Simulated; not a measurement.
## Single-point calculation of SiC$_{23}$ (part 1 of 2)

The run: single-point calculation of SiC$_{23}$ (slab, 24 atoms in the cell). Method and program: DFT PBE, scalar-relativistic, plane waves, PAW, no spin polarisation.

The structure derives from a Materials Project entry. It belongs to a series of runs on one base structure; here: Si in place of C. Figures and captions count atoms from 1; the log counts them from 0 in places.

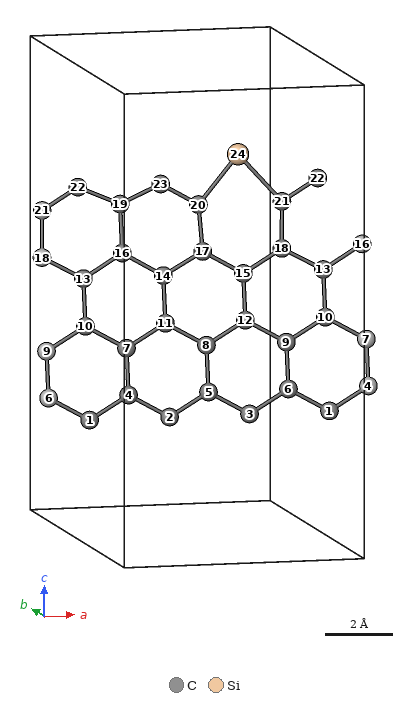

**Figure 1.** The structure as given in the input (ball-and-stick view of the cell of the calculation, with the vacuum cut short, seen slightly off an axis; neighbours outside the cell are drawn fainter; atoms are numbered from 1 in the order of the input). An atom can appear more than once, as a periodic image.

## The input
```yaml
crystal:
  lattice:
    - [7.36851048, 0.0, 0.0]
    - [-1.22808508, 8.78520362, 0.0]
    - [0.0, 0.0, 26.8793819664]
  atoms:
    - { symbol: C, position: [0.0130275267, 0.07816516, 0.3720323634] }
    - { symbol: C, position: [0.34636086, 0.07816516, 0.3720323634] }
    - { symbol: C, position: [0.6796941933, 0.07816516, 0.3720323634] }
    - { symbol: C, position: [0.1829510767, 0.09770645, 0.3976258944] }
    - { symbol: C, position: [0.51628441, 0.09770645, 0.3976258944] }
    - { symbol: C, position: [0.8496177433, 0.09770645, 0.3976258944] }
    - { symbol: C, position: [0.1894648367, 0.13678904, 0.4488129472] }
    - { symbol: C, position: [0.52279817, 0.13678904, 0.4488129472] }
    - { symbol: C, position: [0.8561315033, 0.13678904, 0.4488129472] }
    - { symbol: C, position: [0.0260550567, 0.15633033, 0.474406469] }
    - { symbol: C, position: [0.35938839, 0.15633033, 0.474406469] }
    - { symbol: C, position: [0.6927217233, 0.15633033, 0.474406469] }
    - { symbol: C, position: [0.0328401123, 0.1961945185, 0.5264770255] }
    - { symbol: C, position: [0.3658889778, 0.196204854, 0.5264745024] }
    - { symbol: C, position: [0.6992476761, 0.1954619231, 0.5255272757] }
    - { symbol: C, position: [0.2027165107, 0.2163164971, 0.5527171103] }
    - { symbol: C, position: [0.5376417244, 0.2151329163, 0.5511590412] }
    - { symbol: C, position: [0.8673989821, 0.2151007683, 0.5511693593] }
    - { symbol: C, position: [0.2095546597, 0.2574635472, 0.6062365326] }
    - { symbol: C, position: [0.535058634, 0.2544587795, 0.6024484264] }
    - { symbol: C, position: [0.88307435, 0.2543652573, 0.602466707] }
    - { symbol: C, position: [0.0395235402, 0.2729033667, 0.6263942797] }
    - { symbol: C, position: [0.3847705635, 0.2729259831, 0.6263679444] }
    - { symbol: Si, position: [0.7157472386, 0.2946700053, 0.6556246879] }
basis:
  ecutwfc: 600.0
  fft_grid_basis: typed
kpoints:
  mp_grid: { grid: [8, 7, 1] }
hamiltonian:
  xc: pbe
  pseudopotentials: { kind: paw }
scf:
  occupations: { method: gaussian, width: 0.1 }
output:
  forces: true
  eigenvalues: true
  band_densities:
    - { e_range: [-2.0, -1.0] }
    - { e_range: [-1.0, -0.5] }
    - { e_range: [-0.5, -0.25] }
    - { e_range: [-0.25, 0.0] }
    - { e_range: [0.0, 0.25] }
    - { e_range: [0.25, 0.5] }
    - { e_range: [0.5, 1.0] }
    - { e_range: [1.0, 1.5] }
  band_residual_tolerance: 1.0e-05
  write_potential: true
  elf: true
  write_density: true
  volumetric_format: npy
efield:
  axis: 3
  dipole_correction: true
  ramp_width: 0.04
checkpoint:
  read: start.run
  write: ck
  compress: false
  write_wavefunctions: false
  write_every: 100000
```

Hardware: 4 threads of Arm Neoverse V2, 24 GiB of memory available, shared host.

Command:
```bash
dft run input.yaml --threads 4 --pin off --max-ram 8847MiB --backend cpu --events-out ev --progress --plain --runs-dir out
```

## What the program printed
```
Engine: dft, aarch64-unknown-linux-gnu
Pseudopotentials: kind: paw
Pseudopotential: C, paw, valence charge 4, recommended cutoff 420 eV (normal), C.paw
Pseudopotential: Si, paw, valence charge 4, recommended cutoff 420 eV (normal), Si.paw
Functional definition: PBE
  parameter kappa = 0.804
  parameter beta = 0.06672455060314922
  exchange = pbe_x(kappa = kappa, mu = beta*pi^2/3)
  correlation = pbe_c(beta = beta)
Crystal: 24 atoms, lattice volume = 1740.006 Å³
Basis set: ecut = 600 eV, 58195 PW (Γ), exchange–correlation on 120×144×432 points (8 copies of the dense FFT grid, shifted against one another)
Bands: 72, of which v1, the nominal top of the filled ones, is band 48 counted from 1 (47 counted from 0)
Symmetry: 1 space group operations
Space group: P1 (ITA 1), of the structure as read, at distance tolerance 1.2e-4 Å
k-points: 29 of 56 (time reversal used)
Non-local potential: C, projectors of the file, l = 0: 2, l = 1: 2, l = 2: 1
Non-local potential: Si, projectors of the file, l = 0: 2, l = 1: 2, l = 2: 2
PAW form: soft (Blöchl's): semilocal exchange-correlation on the pseudo side does not see the compensation charge
PAW one-centre angular grid: C, 110 points (default); XC on 64 Gauss nodes
PAW one-centre angular grid: Si, 110 points (default); XC on 64 Gauss nodes
Initial density: read from a saved state, or passed on in memory by an earlier SCF of this step, an earlier step, the calling program or the single point that the run made first
Stability of the state it starts from, as read at its close in the unpolarized treatment: not read negative (Ritz values of 1 − χ₀K, real part plus size of imaginary part, from 1.1 to 1.4, by its mixing steps under no symmetry)
Initial wavefunctions: pseudopotential atomic-orbital guess
Functional: x = pbe(κ = 0.804, μ = 0.2195149727645171), c = pbe(β = 0.06672455060314922)
iter 1 solved again at ethr=2.85e-5 eV; its pass at ethr=3.10e-3 eV (dr2=2.73e-2 eV) is discarded
SCF iter   1: F=—  HF=-6388.881828 eV  |F-HF|=—  |Δ(HF+E_count)|=         —  Δρ=7.80e-4  dr2=2.45e-2  ethr=2.85e-5  p=0.309 e·Å  D=3.22e-2 V/Å  ΔV_dip=-0.86 eV  dr2_dipole=2.31e-3  V_vac-E_F(+/−)=5.16/6.03 eV  ⟨swp⟩=8.3  Hψ=20134  notcnv=0  defer=23
efield: sawtooth ramp at fractional position 0.9800 (handed on by an earlier solve), width 0.0400; the density the first Hamiltonian is built on has a dipole p = 0.309 e·Å; the dipole correction subtracts the counter field D = 3.22e-2 V/Å, which shifts the + side's vacuum level by -0.86 eV against the − side's; the planar-averaged density in the ramp window peaks in size at 1.5e-8 e/Å³
preconditioner: auto → LDOS  [metal: Δε(μ)=0.036 eV  Ē_g=12.316 eV  σ=0.100 eV  W_gap=0.20  n_scr=134 (ndim 8)  ℏωp=8.7 eV  f_vac=0.798  D(μ)=14.73/eV (n_scr^D=58)  β→1.0]
SCF iter   2: F=—  HF=-6388.878545 eV  |F-HF|=—  |Δ(HF+E_count)|=   3.28e-3  Δρ=4.50e-4  dr2=8.96e-3  ethr=2.55e-5  p=0.317 e·Å  D=3.29e-2 V/Å  ΔV_dip=-0.89 eV  dr2_dipole=1.38e-3  V_vac-E_F(+/−)=5.15/6.03 eV  ⟨swp⟩=2.6  Hψ=3031  notcnv=0  defer=135
SCF iter   3: F=—  HF=-6388.878146 eV  |F-HF|=—  |Δ(HF+E_count)|=   3.98e-4  Δρ=3.10e-4  dr2=2.89e-3  ethr=9.33e-6  p=0.320 e·Å  D=3.33e-2 V/Å  ΔV_dip=-0.89 eV  dr2_dipole=1.46e-6  V_vac-E_F(+/−)=5.14/6.03 eV  ⟨swp⟩=2.4  Hψ=2838  notcnv=0  defer=147
SCF iter   4: F=—  HF=-6388.878037 eV  |F-HF|=—  |Δ(HF+E_count)|=   1.10e-4  Δρ=2.29e-4  dr2=1.72e-3  ethr=3.01e-6  p=0.319 e·Å  D=3.32e-2 V/Å  ΔV_dip=-0.89 eV  dr2_dipole=1.39e-4  V_vac-E_F(+/−)=5.14/6.03 eV  ⟨swp⟩=2.2  Hψ=2593  notcnv=0  defer=147
SCF iter   5: F=—  HF=-6388.877997 eV  |F-HF|=—  |Δ(HF+E_count)|=   3.96e-5  Δρ=1.51e-4  dr2=7.25e-4  ethr=1.80e-6  p=0.321 e·Å  D=3.33e-2 V/Å  ΔV_dip=-0.90 eV  dr2_dipole=3.70e-5  V_vac-E_F(+/−)=5.14/6.03 eV  ⟨swp⟩=2.7  Hψ=2710  notcnv=0  defer=147
SCF iter   6: F=—  HF=-6388.877951 eV  |F-HF|=—  |Δ(HF+E_count)|=   4.57e-5  Δρ=4.99e-5  dr2=5.83e-5  ethr=7.55e-7  p=0.321 e·Å  D=3.33e-2 V/Å  ΔV_dip=-0.90 eV  dr2_dipole=6.14e-7  V_vac-E_F(+/−)=5.14/6.03 eV  ⟨swp⟩=2.6  Hψ=2842  notcnv=0  defer=147
SCF iter   7: F=—  HF=-6388.878203 eV  |F-HF|=—  |Δ(HF+E_count)|=   2.52e-4  Δρ=2.57e-5  dr2=2.17e-5  ethr=6.07e-8  p=0.321 e·Å  D=3.34e-2 V/Å  ΔV_dip=-0.90 eV  dr2_dipole=9.10e-8  V_vac-E_F(+/−)=5.13/6.03 eV  ⟨swp⟩=2.0  Hψ=2617  notcnv=0  defer=147
SCF iter   8: F=—  HF=-6388.878204 eV  |F-HF|=—  |Δ(HF+E_count)|=   7.43e-7  Δρ=1.44e-5  dr2=6.70e-6  ethr=2.26e-8  p=0.322 e·Å  D=3.34e-2 V/Å  ΔV_dip=-0.90 eV  dr2_dipole=1.68e-8  V_vac-E_F(+/−)=5.14/6.03 eV  ⟨swp⟩=2.6  Hψ=2548  notcnv=0  defer=147
SCF iter   9: F=—  HF=-6388.878205 eV  |F-HF|=—  |Δ(HF+E_count)|=   9.24e-7  Δρ=5.97e-6  dr2=6.99e-7  ethr=6.98e-9  p=0.322 e·Å  D=3.34e-2 V/Å  ΔV_dip=-0.90 eV  dr2_dipole=4.14e-9  V_vac-E_F(+/−)=5.14/6.03 eV  ⟨swp⟩=2.0  Hψ=1674  notcnv=0  defer=147
SCF iter  10: F=—  HF=-6388.878206 eV  |F-HF|=—  |Δ(HF+E_count)|=   1.36e-6  Δρ=3.20e-6  dr2=1.91e-7  ethr=7.28e-10  p=0.322 e·Å  D=3.35e-2 V/Å  ΔV_dip=-0.90 eV  dr2_dipole=1.77e-11  V_vac-E_F(+/−)=5.14/6.04 eV  ⟨swp⟩=2.6  Hψ=2792  notcnv=0  defer=147
SCF iter  11: F=-6388.878207 eV  HF=-6388.878207 eV  |F-HF|=2.20e-7  |Δ(HF+E_count)|=   5.57e-7  Δρ=1.28e-6  dr2=3.13e-8  ethr=1.04e-10  p=0.322 e·Å  D=3.35e-2 V/Å  ΔV_dip=-0.90 eV  dr2_dipole=1.31e-9  V_vac-E_F(+/−)=5.14/6.04 eV  ⟨swp⟩=42.4  Hψ=25048  notcnv=0
SCF 1 converged in 11 iterations: F = -6388.878207 eV  dr2 = 3.13e-8
  greatest PAW one-centre occupation: 0.736 electrons in one spin orbital (limit 2), on the Si atom at site 23 (counted from 0), in its partial waves of l = 0
```

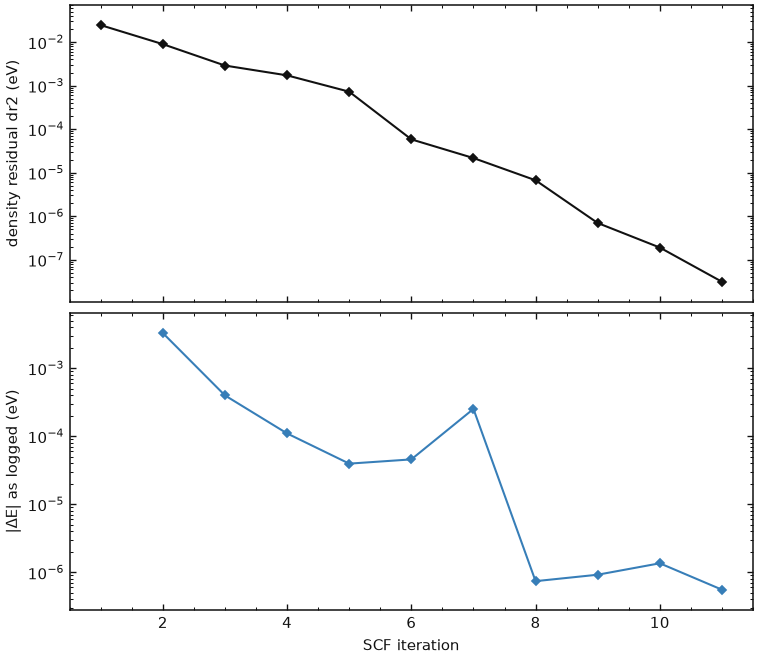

**Figure 2.** Convergence of the self-consistent field: density residual dr2 and size of the energy change against the SCF iteration. The residual falls at every step.

```
WARN: The output density's exchange-correlation potential varies sharply where the density is thin. Do not read a vacuum level from v_tot or v_xc, or from such a field of the output density. On a cell that repeats whose density bears no net charge and no dipole along the vacuum's axis use v_es (v_loc + v_h of the components); under efield.dipole_correction with no amplitude use v_es + v_field, which holds any external_charges[].barrier, or the levels of the report's work_function block, which leave it out; under a non-zero efield.amplitude the vacuum is tilted and has no level; on a cell that repeats and bears such a dipole with no correction it is tilted too, and efield.dipole_correction with no amplitude gives each side of its ramp a level where efield: is served; in a cell that repeats whose density bears a net charge (total_charge, or a fill off its count) it is curved and has none; of a slab under crystal.periodic whose density bears no net charge use v_es, which has a level on each side, short of where the two are joined; of another it falls or rises all the way out and has none; of a slab beside external_charges read slab_vacuum_level instead, which it has where they leave it neutral. The grid or the basis barely resolves most such structure, and the values can differ between equally converged runs; as a rule a tighter scf.convergence.dr2_threshold does not remove it. Where the density itself ripples (under the LDA too) a higher basis.ecutwfc lessens it. The files hold the spikes' plane waves up to the density's cutoff. Files: v_tot_of_output_density and the like, and their columns of v_z.tsv (output.write_potential); v_xc_of_output_density and the like, and their columns of v_comp_z.tsv (output.write_potential_components). Measured: with its Gaussian average of σ = 0.25 Å subtracted twice, the exchange-correlation potential is over 0.1 eV at 12296 of the grid points where the equally averaged density (valence and model cores) is under 1e-3 e/Å³, and 0.879 eV at the most among them, at an averaged density of 1.7e-5 e/Å³. The input density's (outcome.potential() and, of a run that writes arrays, v_tot and v_xc) is over 0.1 eV, so measured, at 12234 points of its own thin density, 0.964 eV at the most. See output.write_potential in the manual, Limitations
SCF converged after 11 iterations
the last check of whether an eigenvalue changes by more than its tolerance under the output density was not made (no_room)
Free energy (F): -6388.878207 eV
Harris-Foulkes:  -6388.878207 eV  (|F-HF|=2.20e-7)
Internal energy: -6388.806200 eV  (E = F + TS)
E sigma→0 (E₀):  -6388.842204 eV
Entropy (-TS):   -0.072007 eV (-3.000 meV/atom)
Fermi energy:    -3.898645 eV
Dipole field:    D = 0.033510 V/Å  (p = 0.322229 e·Å, saw-weighted, corrected)
Work function:   Φ+ = 5.1354 eV   Φ− = 6.0361 eV
Levels:          The Fermi level and band energies are counted from a zero that moves with the ramp; work functions are not
```
